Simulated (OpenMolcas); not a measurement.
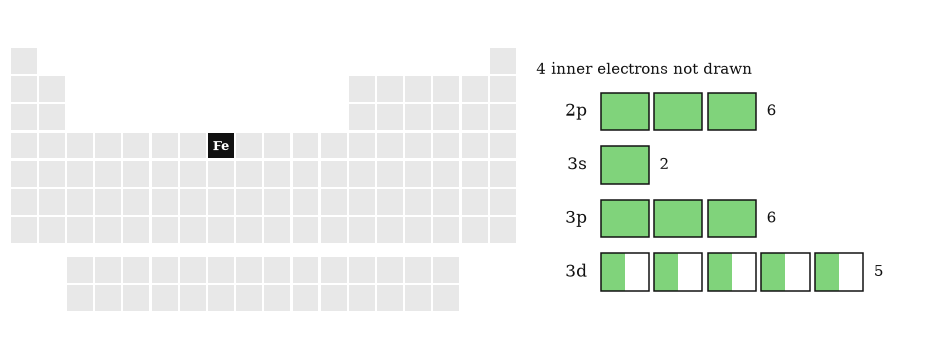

Figure 1. Left, the place of iron in the periodic table; right, the outer shells of the leading configuration of the lowest level: a box for each of the 2l + 1 orbitals, shaded by the share of the shell that is filled, with the electron count at the right.

Multiconfigurational calculation for Fe³⁺ (part 1 of 2)

Fe³⁺, among 6 point charges of −0.65 e at 2.01 Å, tetragonal octahedron (D4h), axial distortion 1.14, whose field is part of the energies. Computed at this level: state-averaged CASSCF, active space 5 electrons in the shell 3d, basis ANO-RCC-VDZP, DKH2 scalar Hamiltonian, spin-orbit coupling by RASSI with atomic mean-field integrals (OpenMolcas).

## Results in brief

```
                                 quantity                                                                 value
                                  outcome                                                             converged
      energy of the lowest spin-free term                                                   −1272.43241 hartree
    energy of the lowest spin-orbit level                                                   −1272.43254 hartree
largest spread among components of a term                                                              0.0 cm⁻¹
                                 hardware  1 thread of Arm Neoverse V2, 24 GiB of memory available, shared host
                                wall time                                                                  21 s
```

## Notes

Without dynamic correlation the splittings between terms come out too large, often by 20 to 50 %. To bear in mind: point charges lack covalency, field too small at true ligand charges; small active space favours high spin, ground spin may be wrong.

## Input file
```
&GATEWAY
Coord
1

Fe 0.0 0.0 0.0
Basis=ANO-RCC-VDZP
Group=XYZ
NoMove
AngMom=0.0 0.0 0.0
AMFI
XField
3 Angstrom 0
2.010000 0.000000 0.000000 -0.650000
0.000000 2.010000 0.000000 -0.650000
0.000000 0.000000 2.291400 -0.650000
&SEWARD
&RASSCF
FileOrb=start.orb
Symmetry=1
Spin=6
nActEl=5 0 0
Inactive=3 6
Ras2=5 0
CIRoot=1 1 1
SDav=1
CIMx=300
Iter=120 100
PrWF=0.3
OrbListing=Nothing
MaxOrb=0
>>> COPY $Project.JobIph JOB001
&RASSCF
FileOrb=start.orb
Symmetry=1
Spin=4
nActEl=5 0 0
Inactive=3 6
Ras2=5 0
CIRoot=24 24 1
SDav=24
CIMx=300
Iter=120 100
PrWF=0.3
OrbListing=Nothing
MaxOrb=0
>>> COPY $Project.JobIph JOB002
&RASSCF
FileOrb=start.orb
Symmetry=1
Spin=2
nActEl=5 0 0
Inactive=3 6
Ras2=5 0
CIRoot=75 75 1
SDav=75
CIMx=300
Iter=120 100
PrWF=0.3
OrbListing=Nothing
MaxOrb=0
>>> COPY $Project.JobIph JOB003
&RASSI
NrOfJobIphs=3 1 24 75
1
1 2 3 4 5 6 7 8 9 10 11 12 13 14 15 16 17 18 19 20 21 22 23 24
1 2 3 4 5 6 7 8 9 10 11 12 13 14 15 16 17 18 19 20 21 22 23 24 25 26 27
28 29 30 31 32 33 34 35 36 37 38 39 40 41 42 43 44 45 46 47 48 49 50 51
52 53 54 55 56 57 58 59 60 61 62 63 64 65 66 67 68 69 70 71 72 73 74 75
IphNames
JOB001
JOB002
JOB003
EJob
SpinOrbit
DIPRint=1.0
SOCoupling=1000.0
Subsets=2
Property=9
'ANGMOM' 1 'ANGMOM' 2 'ANGMOM' 3 'MLTPL  1' 1 'MLTPL  1' 2 'MLTPL  1' 3
'AMFI' 1 'AMFI' 2 'AMFI' 3
SOProperty=3
'ANGMOM' 1 'ANGMOM' 2 'ANGMOM' 3
```

The file start.orb holds starting orbitals from an earlier step. A driver script formed the levels outside the program, from RASSI's spin-orbit matrix and the active-space energies, averaged over the components of each term or state.

Launched with:
```bash
OMP_NUM_THREADS=1 MOLCAS_MEM=1689 MOLCAS_PROJECT=a pymolcas a.inp > a.log  # once for each step of the input, in one work folder
```

## Output (extracts)
```
--- SEWARD ---
Basis set label: FE.ANO-RCC...5S4P2D1F.

      Electronic valence basis set:
      ------------------
      Associated Effective Charge  26.000000 au
      Associated Actual Charge     26.000000 au
      Nuclear Model: Point charge

      Shell  nPrim  nBasis  Cartesian Spherical Contaminant
         s      21       5        X
         p      15       4        X
         d      10       2                 X
         f       6       1                 X
                  Relativistic Douglas-Kroll-Hess integrals:
                    - DKH order of Hamiltonian: 2
                    - DKH order of Properties : 0
                  Atomic mean-field integrals
--- RASSCF ---
Wave function specifications:
      -----------------------------

      Number of closed shell electrons          18
      Number of electrons in active shells       5
      Max number of holes in RAS1 space          0
      Max nr of electrons in RAS3 space          0
      Number of inactive orbitals                9
      Number of active orbitals                  5
      Number of secondary orbitals              20
      Spin quantum number                      2.5
      State symmetry                             1
Orbital specifications:
      -----------------------

      Symmetry species                           1   2
                                                ag  au
      Frozen orbitals                            0   0
      Inactive orbitals                          3   6
      Active orbitals                            5   0
      RAS1 orbitals                              0   0
      RAS2 orbitals                              5   0
      RAS3 orbitals                              0   0
      Secondary orbitals                         7  13
      Deleted orbitals                           0   0
      Number of basis functions                 15  19
      Number of CSFs                             1
      Number of root(s) required                 1
      Iter CI   SX   CI       RASSCF       Energy    max ROT     max BLB   max BLB  Level Ln srch  Step   QN
          iter iter root      energy       change     param      element    value   shift minimum  type update
 Nr of preliminary CI iterations:   1
      Total energies have been shifted. Add                -1000.00 au
        1   1    6    1  -272.14428952    0.00E+00  -1.86E-01*   4  10 2 -3.83E-01*  0.00   0.00    SX    NO
        2   1    6    1  -272.39608227   -2.52E-01*  6.27E-02    6  12 2  2.81E-01*  0.06   0.00    SX    NO
        3   1    6    1  -272.42087272   -2.48E-02* -4.56E-02    4  10 2 -1.03E-01*  0.00   0.00    SX    NO
        4   1    6    1  -272.42807666   -7.20E-03*  2.80E-02    6  12 2  7.24E-02*  0.00   0.00    SX    NO
        5   1    5    1  -272.43048778   -2.41E-03*  1.06E-02    5  11 2 -4.51E-02*  0.00   0.60    QN   YES
        6   1    5    1  -272.43239820   -1.91E-03*  8.54E-04    4  10 2 -2.34E-03*  0.00   1.07    QN   YES
        7   1    4    1  -272.43240667   -8.46E-06*  1.62E-05    4  10 2  9.65E-05   0.00   0.99    QN   YES
        8   1    3    1  -272.43240667   -3.98E-09   6.90E-06    6  12 2  9.00E-06   0.00   1.07    QN   YES
      Convergence after  8 iterations
        9   1    3    1  -272.43240667   -7.09E-11   6.90E-06    6  10 1  2.77E-06   0.00   1.07    QN   YES
      Natural orbitals and occupation numbers for root  1
      sym 1:   1.000000   1.000000   1.000000   1.000000   1.000000
::    RASSCF root number  1 Total energy:  -1272.43240667
--- RASSCF ---
Wave function specifications:
      -----------------------------

      Number of closed shell electrons          18
      Number of electrons in active shells       5
      Max number of holes in RAS1 space          0
      Max nr of electrons in RAS3 space          0
      Number of inactive orbitals                9
      Number of active orbitals                  5
      Number of secondary orbitals              20
      Spin quantum number                      1.5
      State symmetry                             1
Orbital specifications:
      -----------------------

      Symmetry species                           1   2
                                                ag  au
      Frozen orbitals                            0   0
      Inactive orbitals                          3   6
      Active orbitals                            5   0
      RAS1 orbitals                              0   0
      RAS2 orbitals                              5   0
      RAS3 orbitals                              0   0
      Secondary orbitals                         7  13
      Deleted orbitals                           0   0
      Number of basis functions                 15  19
      Number of CSFs                            24
      Number of root(s) required                24
      Iter CI   SX   CI       RASSCF       Energy    max ROT     max BLB   max BLB  Level Ln srch  Step   QN
          iter iter root      energy       change     param      element    value   shift minimum  type update
 Nr of preliminary CI iterations:   1
      Total energies have been shifted. Add                -1000.00 au
        1   1    5    0  -272.21542469    0.00E+00  -1.71E-02    8  15 1 -2.37E-02*  0.00   0.00    SX    NO
        2   1    5    0  -272.21650727   -1.08E-03* -7.82E-03    5  11 2 -2.45E-02*  0.00   0.00    SX    NO
        3   1    5    0  -272.21674118   -2.34E-04* -5.51E-03    5  11 2  1.31E-02*  0.00   0.00    SX    NO
        4   1    5    0  -272.21683422   -9.30E-05* -3.55E-03    5  11 2 -8.89E-03*  0.00   0.00    SX    NO
        5   1    5    0  -272.21687453   -4.03E-05* -1.40E-03    6  10 2  5.77E-03*  0.00   0.61    QN   YES
        6   1    3    0  -272.21690413   -2.96E-05*  4.90E-06    5  11 2  2.75E-05   0.00   1.00    QN   YES
        7   1    2    0  -272.21690413   -4.73E-10  -3.13E-07    5  11 2  5.50E-07   0.00   1.00    QN   YES
      Convergence after  7 iterations
        8   1    2    0  -272.21690413   -6.82E-13  -3.13E-07    6  10 1  9.63E-08   0.00   1.00    QN   YES
      Natural orbitals and occupation numbers for root  1
      sym 1:   1.019442   0.889178   1.095039   1.129771   0.866571
      Natural orbitals and occupation numbers for root  2
      sym 1:   1.019442   0.889178   1.129771   1.095039   0.866571
      Natural orbitals and occupation numbers for root  3
      sym 1:   1.308934   1.000000   1.000000   1.000000   0.691066
::    RASSCF root number  1 Total energy:  -1272.26284937
::    RASSCF root number  2 Total energy:  -1272.26284937
::    RASSCF root number  3 Total energy:  -1272.26269250
::    RASSCF root number  4 Total energy:  -1272.26254238
::    RASSCF root number  5 Total energy:  -1272.26254238
::    RASSCF root number  6 Total energy:  -1272.26245285
::    RASSCF root number  7 Total energy:  -1272.26239496
::    RASSCF root number  8 Total energy:  -1272.26233469
::    RASSCF root number  9 Total energy:  -1272.26189683
::    RASSCF root number 10 Total energy:  -1272.23616883
::    RASSCF root number 11 Total energy:  -1272.23616883
::    RASSCF root number 12 Total energy:  -1272.23503447
::    RASSCF root number 13 Total energy:  -1272.22138882
::    RASSCF root number 14 Total energy:  -1272.22129433
::    RASSCF root number 15 Total energy:  -1272.22079930
::    RASSCF root number 16 Total energy:  -1272.22079930
::    RASSCF root number 17 Total energy:  -1272.22048924
::    RASSCF root number 18 Total energy:  -1272.14809768
::    RASSCF root number 19 Total energy:  -1272.14799438
::    RASSCF root number 20 Total energy:  -1272.14799438
::    RASSCF root number 21 Total energy:  -1272.14752432
::    RASSCF root number 22 Total energy:  -1272.14665776
::    RASSCF root number 23 Total energy:  -1272.14665776
::    RASSCF root number 24 Total energy:  -1272.14607428
--- RASSCF ---
Wave function specifications:
      -----------------------------

      Number of closed shell electrons          18
      Number of electrons in active shells       5
      Max number of holes in RAS1 space          0
      Max nr of electrons in RAS3 space          0
      Number of inactive orbitals                9
      Number of active orbitals                  5
      Number of secondary orbitals              20
      Spin quantum number                      0.5
      State symmetry                             1
Orbital specifications:
      -----------------------

      Symmetry species                           1   2
                                                ag  au
      Frozen orbitals                            0   0
      Inactive orbitals                          3   6
      Active orbitals                            5   0
      RAS1 orbitals                              0   0
      RAS2 orbitals                              5   0
      RAS3 orbitals                              0   0
      Secondary orbitals                         7  13
      Deleted orbitals                           0   0
      Number of basis functions                 15  19
      Number of CSFs                            75
      Number of root(s) required                75
      Iter CI   SX   CI       RASSCF       Energy    max ROT     max BLB   max BLB  Level Ln srch  Step   QN
          iter iter root      energy       change     param      element    value   shift minimum  type update
 Nr of preliminary CI iterations:   1
      Total energies have been shifted. Add                -1000.00 au
        1   1    5    0  -272.08849461    0.00E+00   1.00E-02    4  11 1 -1.40E-02*  0.00   0.00    SX    NO
        2   1    5    0  -272.08889026   -3.96E-04* -4.52E-03    5  11 2 -1.49E-02*  0.00   0.00    SX    NO
        3   1    5    0  -272.08897430   -8.40E-05*  3.21E-03    5  11 2  7.89E-03*  0.00   0.00    SX    NO
        4   1    5    0  -272.08900809   -3.38E-05* -2.06E-03    5  11 2 -5.38E-03*  0.00   0.00    SX    NO
        5   1    5    0  -272.08902262   -1.45E-05*  8.14E-04    5  11 2  3.48E-03*  0.00   0.61    QN   YES
        6   1    3    0  -272.08903333   -1.07E-05*  2.02E-06    5  11 2  8.87E-06   0.00   1.00    QN   YES
        7   1    2    0  -272.08903333   -6.73E-11   2.55E-08    3   9 1  8.18E-08   0.00   1.00    QN   YES
      Convergence after  7 iterations
        8   1    2    0  -272.08903333    0.00E+00   2.55E-08    3   9 1  1.09E-08   0.00   1.00    QN   YES
      Natural orbitals and occupation numbers for root  1
      sym 1:   1.047779   0.826271   0.861665   1.132142   1.132142
      Natural orbitals and occupation numbers for root  2
      sym 1:   1.109381   0.915727   0.810910   1.103569   1.060414
      Natural orbitals and occupation numbers for root  3
      sym 1:   1.109381   0.810910   0.915727   1.060414   1.103569
::    RASSCF root number  1 Total energy:  -1272.19091811
::    RASSCF root number  2 Total energy:  -1272.19079368
::    RASSCF root number  3 Total energy:  -1272.19079368
::    RASSCF root number  4 Total energy:  -1272.19070624
::    RASSCF root number  5 Total energy:  -1272.19056869
::    RASSCF root number  6 Total energy:  -1272.19056869
::    RASSCF root number  7 Total energy:  -1272.19052411
::    RASSCF root number  8 Total energy:  -1272.19051756
::    RASSCF root number  9 Total energy:  -1272.19049962
::    RASSCF root number 10 Total energy:  -1272.19044887
::    RASSCF root number 11 Total energy:  -1272.19032087
::    RASSCF root number 12 Total energy:  -1272.19032087
::    RASSCF root number 13 Total energy:  -1272.19008860
::    RASSCF root number 14 Total energy:  -1272.16063498
::    RASSCF root number 15 Total energy:  -1272.15929264
::    RASSCF root number 16 Total energy:  -1272.15929264
::    RASSCF root number 17 Total energy:  -1272.15798971
::    RASSCF root number 18 Total energy:  -1272.15782822
::    RASSCF root number 19 Total energy:  -1272.15265412
::    RASSCF root number 20 Total energy:  -1272.15265412
::    RASSCF root number 21 Total energy:  -1272.15264093
::    RASSCF root number 22 Total energy:  -1272.15233746
::    RASSCF root number 23 Total energy:  -1272.15140135
::    RASSCF root number 24 Total energy:  -1272.15140135
::    RASSCF root number 25 Total energy:  -1272.14958194
::    RASSCF root number 26 Total energy:  -1272.13640040
::    RASSCF root number 27 Total energy:  -1272.13638506
::    RASSCF root number 28 Total energy:  -1272.13638506
::    RASSCF root number 29 Total energy:  -1272.13571004
::    RASSCF root number 30 Total energy:  -1272.13531470
```

(Continued in part 2.)
